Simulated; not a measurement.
# Muon sites in CaO

Wanted: stable muon positions in CaO, their energies and their couplings to electrons and nuclei. The muon is a hydrogen atom in the runs.

Program: an electronic-structure code. Level of theory: DFT, PBE, plane-wave PAW, PAW set soft_2, spin-polarised where the cell is neutral, scalar-relativistic. Results are calculated unless marked as measured.

In doubt: warnings of the run leave room for a lower electronic state (step 3), so energies may not be the lowest and differences between runs may mislead.

## (1) The structure

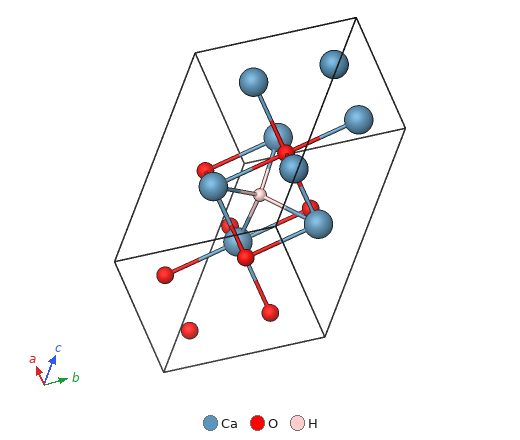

The cell as given, from a free direction (calcium blue, oxygen red, hydrogen pink). Bonds to atoms that aren't drawn are left out.

The cell holds 17 atoms: 8 Ca, 8 O and 1 H. Cell: a = 6.807 Å, b = 6.807 Å, c = 6.807 Å, α = 60.0°, β = 60.0°, γ = 60.0°. It derives from CaO (Lime). Nearest the centre at fractional (0.110, 0.096, 0.150): H17 at 0.00 Å, O13 at 1.93 Å, Ca3 at 1.95 Å, Ca1 at 1.99 Å, O10 at 2.01 Å, Ca2 at 2.17 Å, O9 at 2.20 Å, O11 at 2.23 Å. The cell carries charge +1.

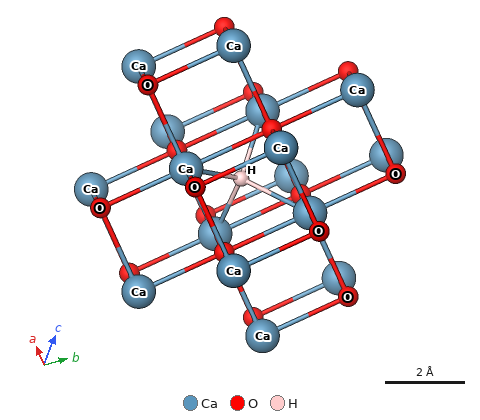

The atoms within 5 Å of the centre.

## (2) Start at (0.110, 0.096, 0.150), cell charge +1

The muon is put into a void, 1.93 Å from the nearest atom. The cell has one electron fewer, as for a bare positive muon.

The input, input.yaml:

```yaml
crystal:
  lattice:
    - [4.813, 4.813, 0.0]
    - [0.0, 4.813, 4.813]
    - [4.813, 0.0, 4.813]
  atoms:
    - { symbol: Ca, position: [0.0, 0.0, 0.0] }
    - { symbol: Ca, position: [0.5, 0.0, 0.0] }
    - { symbol: Ca, position: [0.0, 0.0, 0.5] }
    - { symbol: Ca, position: [0.5, 0.0, 0.5] }
    - { symbol: Ca, position: [0.0, 0.5, 0.0] }
    - { symbol: Ca, position: [0.5, 0.5, 0.0] }
    - { symbol: Ca, position: [0.0, 0.5, 0.5] }
    - { symbol: Ca, position: [0.5, 0.5, 0.5] }
    - { symbol: O, position: [0.25, 0.25, 0.25] }
    - { symbol: O, position: [0.75, 0.25, 0.25] }
    - { symbol: O, position: [0.25, 0.25, 0.75] }
    - { symbol: O, position: [0.75, 0.25, 0.75] }
    - { symbol: O, position: [0.25, 0.75, 0.25] }
    - { symbol: O, position: [0.75, 0.75, 0.25] }
    - { symbol: O, position: [0.25, 0.75, 0.75] }
    - { symbol: O, position: [0.75, 0.75, 0.75] }
    - { symbol: H, position: [0.11039, 0.09584, 0.15] }
total_charge: 1
kpoints:
  mp_grid: { grid: [2, 2, 2] }
scf:
  lower_state_search: "off"
  occupations: { method: fermi_dirac, width: 0.02 }
hamiltonian:
  xc: pbe
output:
  efg:
    contact_densities: true
    quadrupole_moments_barn: { Ca: -0.0408, O: -0.02558 }
  forces: true
# [... lines on directions and stored grids left out ...]
relax:
  f_tol: 0.03
  max_steps: 35
```

Command:

```console
dft run input.yaml --threads 2 --pin off --max-ram 5120MiB --backend cpu --events-out ev --progress --plain --runs-dir out
```

Numbers of over 12 decimals in the logs are rounded to 6 here.

What it wrote:

```text
Engine: dft, aarch64-unknown-linux-gnu
Pseudopotentials: kind: paw
Pseudopotential: Ca, paw, valence charge 10, recommended cutoff 420 eV (normal), Ca.paw
Pseudopotential: O, paw, valence charge 6, recommended cutoff 420 eV (normal), O.paw
Pseudopotential: H, paw, valence charge 1, recommended cutoff 420 eV (normal), H.paw
Functional definition: PBE
  parameter kappa = 0.804
  parameter beta = 0.066725
  exchange = pbe_x(kappa = kappa, mu = beta*pi^2/3)
  correlation = pbe_c(beta = beta)
Crystal: 17 atoms, lattice volume = 222.986 Å³
Basis set: ecut = 420 eV, 4285 PW (Γ), exchange–correlation on 96×96×96 points (8 copies of the dense FFT grid, shifted against one another)
Bands: 81, of which v1, the nominal top of the filled ones, is band 64 counted from 1 (63 counted from 0)
Symmetry: 1 space group operations
Space group: P1 (ITA 1), of the structure as read, at distance tolerance 6.1e-5 Å
k-points: 8
Non-local potential: Ca, projectors of the file, l = 0: 3, l = 1: 2, l = 2: 2
Non-local potential: O, projectors of the file, l = 0: 2, l = 1: 2, l = 2: 1
Non-local potential: H, projectors of the file, l = 0: 2, l = 1: 1
PAW form: soft (Blöchl's): semilocal exchange-correlation on the pseudo side does not see the compensation charge
PAW one-centre angular grid: Ca, 110 points (default); XC on 64 Gauss nodes
PAW one-centre angular grid: O, 110 points (default); XC on 64 Gauss nodes
PAW one-centre angular grid: H, 110 points (default); XC on 64 Gauss nodes
Initial density: superposition of atomic densities (neutral atoms scaled as one to the charged cell's electrons: chi_scale 0, normalization atom), corrected by the library's trained network
Initial wavefunctions: pseudopotential atomic-orbital guess
Functional: x = pbe(κ = 0.804, μ = 0.219515), c = pbe(β = 0.066725)
SCF iter   1: F=—  HF=-19124.321613 eV  |F-HF|=—  |Δ(HF+E_count)|=         —  Δρ=2.85e-2  dr2=2.56e0  ethr=1.77e-3  ⟨swp⟩=6.4  Hψ=2607  notcnv=0  defer=37
preconditioner: auto → Resta (q_TF=auto, 2.487 Å⁻¹)  ε∞=3.4  [insulator: Δε(μ)=1.557 eV  Ē_g=17.112 eV  σ=0.020 eV  W_gap=1.00  n_scr=58 (ndim 8)  ℏωp=26.3 eV  f_vac=0.000  D(μ)=0.00/eV (n_scr^D=0)  ε∞_Penn≈3.4]
SCF iter   2: F=—  HF=-19123.696978 eV  |F-HF|=—  |Δ(HF+E_count)|=   6.25e-1  Δρ=1.39e-2  dr2=6.14e-1  ethr=1.77e-3  ⟨swp⟩=2.0  Hψ=991  notcnv=0  defer=89
SCF iter   3: F=—  HF=-19123.481897 eV  |F-HF|=—  |Δ(HF+E_count)|=   2.15e-1  Δρ=3.24e-3  dr2=2.97e-2  ethr=4.80e-4  ⟨swp⟩=3.0  Hψ=975  notcnv=0  defer=96
SCF iter   4: F=—  HF=-19123.475730 eV  |F-HF|=—  |Δ(HF+E_count)|=   6.17e-3  Δρ=1.05e-3  dr2=2.60e-3  ethr=2.32e-5  ⟨swp⟩=2.9  Hψ=1005  notcnv=0  defer=92
[...]
NSCF: frozen V_eff on 8 k-points
[...]
SCF converged after 2 iterations
Free energy (F): -19126.179449 eV
Harris-Foulkes:  -19126.179449 eV  (|F-HF|=4.84e-8)
Internal energy: -19126.179449 eV  (E = F + TS)
E sigma→0 (E₀):  -19126.179449 eV
Fermi energy:    9.456875 eV
[...]
--- Forces (eV/Å), atoms counted from 1 ---
  atom   1  Ca     0.02322432     0.00219009     0.00462308
  atom   2  Ca    -0.00410191    -0.01711605     0.00347672
  atom   3  Ca    -0.00507173     0.00219930    -0.02353197
  atom   4  Ca     0.00551660    -0.00235908    -0.00569358
  atom   5  Ca    -0.00485956     0.00461407     0.00475952
  atom   6  Ca    -0.00011932     0.00202149     0.00672848
  atom   7  Ca    -0.00491477     0.01165748     0.00489730
  atom   8  Ca    -0.00697400     0.00204536     0.00013855
[...]
atom  14  O      0.00535627    -0.00311251     0.00313631
  atom  15  O      0.00135792     0.00039298    -0.00137047
  atom  16  O     -0.00298625    -0.00269328    -0.00492264
  atom  17  H      0.02032457    -0.01576871    -0.02049113
  max |Σ_I F_I| component: 6.77e-5 eV/Å
--- PAW observables at the nuclei: V_zz in 10²¹ V/m², potentials from the cell's mean, atoms counted from 1 ---
[...]
atom  16  O  V_zz =    -0.305917   η = 0.1050   by run symmetry: allowed   C_q = +0.1892 MHz
            electrostatic potential = -624.846310 V   contact ρ = 2156.711143 e/Å³
  atom  17  H  V_zz =    +4.021819   η = 0.0023   by run symmetry: allowed
            electrostatic potential = -39.646487 V   contact ρ = 3.201825 e/Å³
--- Band table (eV; the first three rows and the last of 8) ---
  k-point 0: bands = [... 60 lower, 7.5870, 7.8837, 7.8918, 7.8921, 11.0022, 11.4911, 11.4914, 12.2405, ... 13 higher]
  k-point 1: bands = [... 60 lower, 7.2908, 7.2962, 7.3167, 7.3294, 12.3612, 12.8490, 12.9392, 12.9884, ... 13 higher]
  k-point 2: bands = [... 60 lower, 7.2693, 7.2708, 7.3175, 7.3176, 12.4204, 12.9462, 13.0396, 13.0407, ... 13 higher]
  k-point 7: bands = [... 60 lower, 7.2908, 7.2963, 7.3167, 7.3294, 12.3613, 12.8491, 12.9391, 12.9885, ... 13 higher]
--- Relaxed structure (11 steps of the walk, 10 accepted, 0 SCFs on fresh bases) ---
  F+E_penalty+E_count = -19126.17944870 eV   max|allowed force component| = 2.353e-2 eV/Å
  atoms:
    - { symbol: Ca, position: [-0.018700, 0.016974, -0.016487] }
    - { symbol: Ca, position: [0.515869, 0.016867, -0.016176] }
    - { symbol: Ca, position: [-0.018708, 0.016967, 0.518611] }
    - { symbol: Ca, position: [0.495418, 0.00980463, 0.497575] }
    - { symbol: Ca, position: [-0.00180256, 0.501301, 0.000434075] }
    - { symbol: Ca, position: [0.498555, 0.509657, -0.00874894] }
    - { symbol: Ca, position: [-0.011015, 0.509545, 0.500918] }
    - { symbol: Ca, position: [0.498555, 0.509653, 0.500903] }
    - { symbol: O, position: [0.246384, 0.253594, 0.248402] }
    - { symbol: O, position: [0.750382, 0.253143, 0.248414] }
    - { symbol: O, position: [0.246379, 0.253624, 0.751956] }
    - { symbol: O, position: [0.742952, 0.266608, 0.745407] }
    - { symbol: O, position: [0.244026, 0.763213, 0.246542] }
    - { symbol: O, position: [0.746655, 0.758906, 0.245747] }
    - { symbol: O, position: [0.243736, 0.758922, 0.748851] }
    - { symbol: O, position: [0.746652, 0.758897, 0.749049] }
    - { symbol: H, position: [0.185051, -0.061836, 0.188601] }
```

It took 38 s on 2 threads of Arm Neoverse V2, shared host; peak memory 0.58 GiB; 73 s of CPU time.

Step by step:

```csv
step,energy less that of the first step (eV),largest force component (eV/Å)
1,0.0000,1.5516
2,-0.4492,0.9446
3,-0.8036,0.9122
4,-1.4281,1.7355
5,-2.2917,1.2820
6,-1.8809,7.0867
7,-2.4991,0.8294
8,-2.5983,0.5255
9,-2.6875,0.2167
10,-2.7039,0.0236
11,-2.7039,0.0235
```

Relaxation step 6 was tried and not accepted.

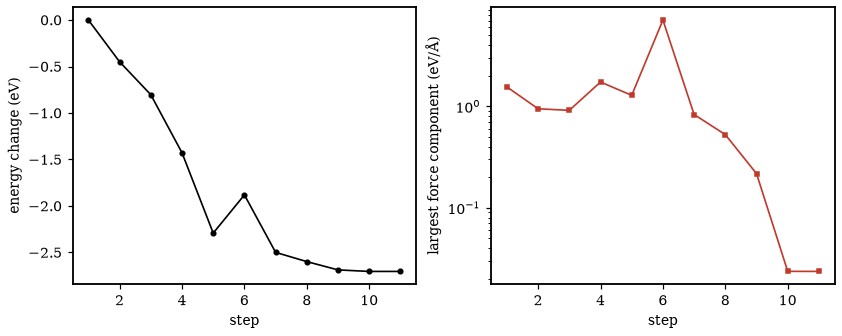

Energy and largest force along the relaxation.

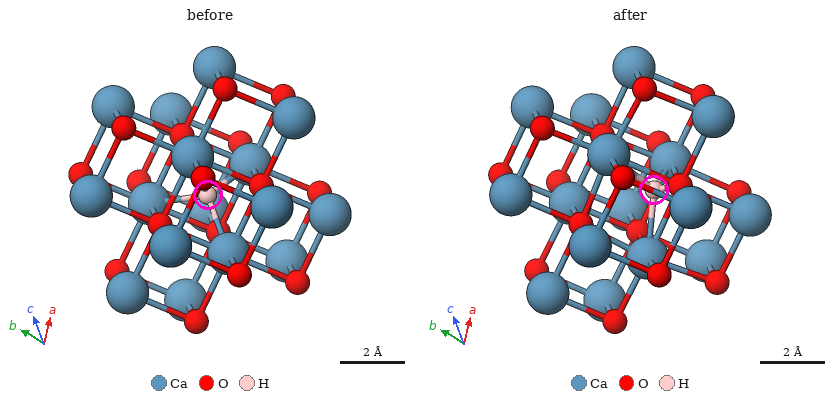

Before and after: the atoms that start within 5 Å of the centre. H17, which moves most, is ringed if it is among them.

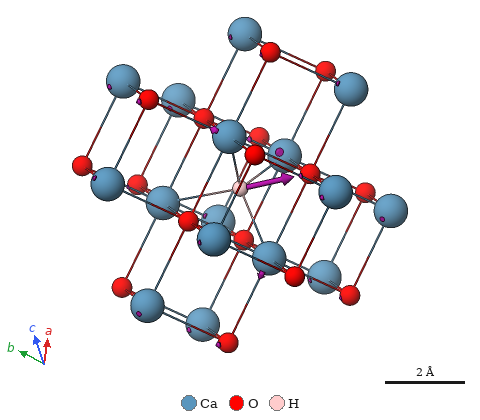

Displacements in the relaxation near the centre, exaggerated; the longest in the cell stands for 0.89 Å.

The atoms that moved most (Å):

```csv
atom,dx,dy,dz,length
H17,0.545,-0.400,-0.573,0.886
Ca3,0.000,-0.008,0.171,0.171
Ca1,-0.169,-0.008,0.002,0.170
Ca2,-0.001,0.158,0.003,0.158
O12,-0.056,0.046,0.058,0.093
O13,-0.045,0.035,0.047,0.074
Ca7,-0.049,-0.007,0.050,0.070
Ca8,-0.003,0.040,0.051,0.064
```

Final coordinates:

```xyz
17
Lattice="4.8130 4.8130 0.0000 0.0000 4.8130 4.8130 4.8130 0.0000 4.8130" Properties=species:S:1:pos:R:3 pbc="T T T"
Ca   -0.1694   -0.0083    0.0023
Ca    2.4050    2.5641    0.0033
Ca    2.4060   -0.0084    2.5777
Ca    4.7793    2.4316    2.4420
Ca   -0.0066    2.4041    2.4149
Ca    2.3574    4.8525    2.4109
Ca    2.3579    2.3994    4.8634
Ca    4.8104    4.8525    4.8638
O     2.3814    2.4064    2.4161
O     4.8072    4.8300    2.4140
O     4.8050    2.4065    4.8399
O     7.1635    4.8590    4.8708
O     2.3611    4.8478    4.8599
O     4.7764    7.2463    4.8354
O     4.7773    4.8258    7.2569
O     7.1988    7.2462    7.2577
H     1.7984    0.5930    0.6101
```

Nearest to the muon at the end: O 0.97 Å, Ca 2.15 Å, Ca 2.15 Å, Ca 2.15 Å, O 2.62 Å, O 2.62 Å. The second moment of the nuclear dipoles gives a zero-field width Δ of 0.017 μs⁻¹, carried by rare isotopes, so the decay isn't the Gaussian Kubo-Toyabe form.

## (3) Start at (0.110, 0.096, 0.150), neutral cell

The muon is put into a void, 1.93 Å from the nearest atom. The cell keeps the electron, as for muonium.

Edit input.yaml of step 2 so:

```diff
@@ -22,4 +22,5 @@
     - { symbol: O, position: [0.75, 0.75, 0.75] }
-    - { symbol: H, position: [0.11039, 0.09584, 0.15] }
-total_charge: 1
+    - { symbol: H, position: [0.11039, 0.09584, 0.15], spin: 0.8 }
+magnetization:
+  spin_polarized: true
 kpoints:
```

What it wrote:

```text
[...]
Crystal: 17 atoms, lattice volume = 222.986 Å³
Basis set: ecut = 420 eV, 4285 PW (Γ), exchange–correlation on 96×96×96 points (8 copies of the dense FFT grid, shifted against one another)
Bands: 82, of which v1, the nominal top of the filled ones, is band 65 counted from 1 (64 counted from 0)
Symmetry: 1 space group operations
[...]
k-points: 8
[...]
Starting moments: Σ|m| = 0.8 μB on 1 of 17 sites
[...]
SCF iter   1: F=—  HF=-19120.107426 eV  |F-HF|=—  |Δ(HF+E_count)|=         —  Δρ=5.54e-2 (↑5.06e-2 ↓5.54e-2)  dr2=2.36e1  dr2_m=7.72e-2  M=0.750 μB ∫|m|=0.757 μB  β_m=0.30  ethr=3.10e-3  ⟨swp⟩=9.9  Hψ=6251  notcnv=0  defer=43
[...]
spin=Collinear: Resta preconditioning applied to the charge; magnetization (m = ρ↑ − ρ↓) channel mixes plain (no charge-response kernel on spin).
[...]
atoms:
    - { symbol: Ca, position: [-0.00225227, -0.00306297, 1.6617638786912926e-5] }
    - { symbol: Ca, position: [0.503127, -0.00298902, 0.000111172] }
    - { symbol: Ca, position: [-0.00225853, -0.00306811, 0.505677] }
    - { symbol: Ca, position: [0.499154, -0.00163144, 0.501420] }
    - { symbol: Ca, position: [-0.00208034, 0.502012, 0.000214798] }
    - { symbol: Ca, position: [0.499128, 0.498328, 0.00149011] }
    - { symbol: Ca, position: [-0.000820359, 0.498351, 0.501416] }
    - { symbol: Ca, position: [0.499128, 0.498330, 0.501416] }
    - { symbol: O, position: [0.253017, 0.252230, 0.255310] }
    - { symbol: O, position: [0.737567, 0.252223, 0.255287] }
    - { symbol: O, position: [0.253017, 0.252230, 0.739806] }
    - { symbol: O, position: [0.749463, 0.247359, 0.751772] }
    - { symbol: O, position: [0.253003, 0.736804, 0.255278] }
    - { symbol: O, position: [0.749523, 0.748715, 0.250301] }
    - { symbol: O, position: [0.248089, 0.748678, 0.751800] }
    - { symbol: O, position: [0.749522, 0.748713, 0.751824] }
    - { symbol: H, position: [0.124063, 0.122616, 0.126862] }
[key lines of the parts left out:]
SCF converged after 9 iterations
Magnetization: 0.9963 μB (64.9981 up, 64.0019 down)
Free energy (F): -19114.863096 eV
Fermi energy:    9.026732 eV
```

Elapsed: 90 s, on 2 threads; peak memory 0.68 GiB.

Relaxation path:

```csv
step,energy less that of the first step (eV),largest force component (eV/Å)
1,0.0000,0.7131
2,-0.0693,0.4949
3,-0.1670,0.0816
4,-0.1767,0.0062
```

The atoms that moved most (Å):

```csv
atom,dx,dy,dz,length
H17,-0.046,0.195,0.018,0.201
O13,0.040,-0.049,-0.038,0.074
O10,-0.034,-0.049,0.036,0.070
O9,0.040,0.025,0.036,0.060
O11,-0.035,0.025,-0.038,0.057
Ca3,0.016,-0.026,0.013,0.033
Ca1,-0.011,-0.026,-0.015,0.031
Ca2,0.016,0.001,-0.014,0.021
```

The relaxed structure:

```cif
data_structure
_symmetry_space_group_name_H-M 'P 1'
_symmetry_Int_Tables_number 1
_cell_length_a 6.8066
_cell_length_b 6.8066
_cell_length_c 6.8066
_cell_angle_alpha 60.000
_cell_angle_beta 60.000
_cell_angle_gamma 60.000
_cell_volume 222.99
loop_
_atom_site_label
_atom_site_type_symbol
_atom_site_fract_x
_atom_site_fract_y
_atom_site_fract_z
_atom_site_occupancy
Ca1 Ca 0.99775 0.99694 0.00002 1
Ca2 Ca 0.50313 0.99701 0.00011 1
Ca3 Ca 0.99774 0.99693 0.50568 1
Ca4 Ca 0.49915 0.99837 0.50142 1
Ca5 Ca 0.99792 0.50201 0.00021 1
Ca6 Ca 0.49913 0.49833 0.00149 1
Ca7 Ca 0.99918 0.49835 0.50142 1
Ca8 Ca 0.49913 0.49833 0.50142 1
O9 O 0.25302 0.25223 0.25531 1
O10 O 0.73757 0.25222 0.25529 1
O11 O 0.25302 0.25223 0.73981 1
O12 O 0.74946 0.24736 0.75177 1
O13 O 0.25300 0.73680 0.25528 1
O14 O 0.74952 0.74872 0.25030 1
O15 O 0.24809 0.74868 0.75180 1
O16 O 0.74952 0.74871 0.75182 1
H17 H 0.12406 0.12262 0.12686 1
```

Nearest to the muon at the end: Ca 2.11 Å, Ca 2.11 Å, Ca 2.11 Å, Ca 2.11 Å, O 2.14 Å, O 2.15 Å. The cell keeps 1.00 μB; muon coupling A_iso 3005 MHz.

## (4) Start at (0.108, 0.255, 0.255), cell charge +1

The muon is put 0.93 Å from its nearest atom, a rough guess at a bonding site. The cell has one electron fewer, as for a bare positive muon.

Edit input.yaml of step 3 so:

```diff
@@ -22,5 +22,4 @@
     - { symbol: O, position: [0.75, 0.75, 0.75] }
-    - { symbol: H, position: [0.11039, 0.09584, 0.15], spin: 0.8 }
-magnetization:
-  spin_polarized: true
+    - { symbol: H, position: [0.10828, 0.25519, 0.25519] }
+total_charge: 1
 kpoints:
@@ -37,3 +36,2 @@
   forces: true
-# [... lines on directions and stored grids left out ...]
 relax:
```

What it wrote:

```text
[...]
Crystal: 17 atoms, lattice volume = 222.986 Å³
Basis set: ecut = 420 eV, 4285 PW (Γ), exchange–correlation on 96×96×96 points (8 copies of the dense FFT grid, shifted against one another)
Bands: 81, of which v1, the nominal top of the filled ones, is band 64 counted from 1 (63 counted from 0)
Symmetry: 2 space group operations
[...]
k-points: 6 of 8
[...]
SCF iter   1: F=—  HF=-19125.488744 eV  |F-HF|=—  |Δ(HF+E_count)|=         —  Δρ=1.58e-2  dr2=4.93e-1  ethr=1.77e-3  ⟨swp⟩=9.2  Hψ=2226  notcnv=0  defer=20
[...]
SCF iter   7: F=-19125.331988 eV  HF=-19125.331999 eV  |F-HF|=1.12e-5  |Δ(HF+E_count)|=   1.99e-5  Δρ=9.69e-5  dr2=1.72e-5  ethr=1.76e-8  ⟨swp⟩=4.0  Hψ=1426  notcnv=0
SCF 1 converged in 7 iterations: F = -19125.331988 eV  dr2 = 1.72e-5
[...]
F+E_penalty+E_count = -19126.17948896 eV   max|allowed force component| = 1.005e-2 eV/Å
  atoms:
    - { symbol: Ca, position: [0.00238806, -0.00314611, -0.00314611] }
    - { symbol: Ca, position: [0.502342, -0.0063339, -0.0063339] }
    - { symbol: Ca, position: [-0.00511485, -0.024021, 0.511015] }
    - { symbol: Ca, position: [0.502451, -0.00646785, 0.503092] }
    - { symbol: Ca, position: [-0.00511485, 0.511015, -0.024021] }
    - { symbol: Ca, position: [0.502451, 0.503092, -0.00646785] }
    - { symbol: Ca, position: [-0.0049281, 0.510389, 0.510389] }
    - { symbol: Ca, position: [0.510163, 0.494159, 0.494159] }
    - { symbol: O, position: [0.249427, 0.247836, 0.247836] }
    - { symbol: O, position: [0.758857, 0.246072, 0.246072] }
    - { symbol: O, position: [0.252980, 0.248670, 0.745511] }
    - { symbol: O, position: [0.758275, 0.245911, 0.742573] }
    - { symbol: O, position: [0.252980, 0.745511, 0.248670] }
    - { symbol: O, position: [0.758275, 0.742573, 0.245911] }
    - { symbol: O, position: [0.252993, 0.745646, 0.745646] }
    - { symbol: O, position: [0.745261, 0.749057, 0.749057] }
    - { symbol: H, position: [0.074595, 0.305227, 0.305227] }
[key lines of the parts left out:]
SCF converged after 2 iterations
Free energy (F): -19126.179489 eV
Fermi energy:    9.456606 eV
```

The job ended after 16 s (2 threads; peak memory 0.56 GiB).

Step by step:

```csv
step,energy less that of the first step (eV),largest force component (eV/Å)
1,0.0000,3.2313
2,-0.6311,1.0471
3,-0.7654,0.3340
4,-0.8015,0.1771
5,-0.8355,0.1063
6,-0.8475,0.0101
7,-0.8475,0.0100
```

Forces are held to the 2 operations that the run works with; a distortion that breaks them can't arise in this run.

The atoms that moved most (Å):

```csv
atom,dx,dy,dz,length
H17,0.079,0.079,0.482,0.494
Ca3,0.028,-0.140,-0.063,0.156
Ca5,-0.140,0.028,-0.063,0.156
Ca7,0.026,0.026,0.100,0.107
Ca2,-0.019,-0.019,-0.061,0.067
Ca8,0.021,0.021,-0.056,0.063
O14,0.020,0.004,-0.055,0.059
O12,0.004,0.020,-0.055,0.059
```

Nearest to the muon at the end: O 0.97 Å, Ca 2.14 Å, Ca 2.14 Å, Ca 2.15 Å, O 2.61 Å, O 2.63 Å. The second moment of the nuclear dipoles gives a zero-field width Δ of 0.017 μs⁻¹, carried by rare isotopes, so the decay isn't the Gaussian Kubo-Toyabe form.

[end of part 1 of 2]

[Logs are printed without paths, hosts, clocks, repeated set-up lines and the standing remarks that a program may print on its own settings, such as how far it seeks lower states.]

[Hosts, paths, dates, database ids (printed as entryN), source tags and the programs' standing remarks are cut or masked in the printed files.]
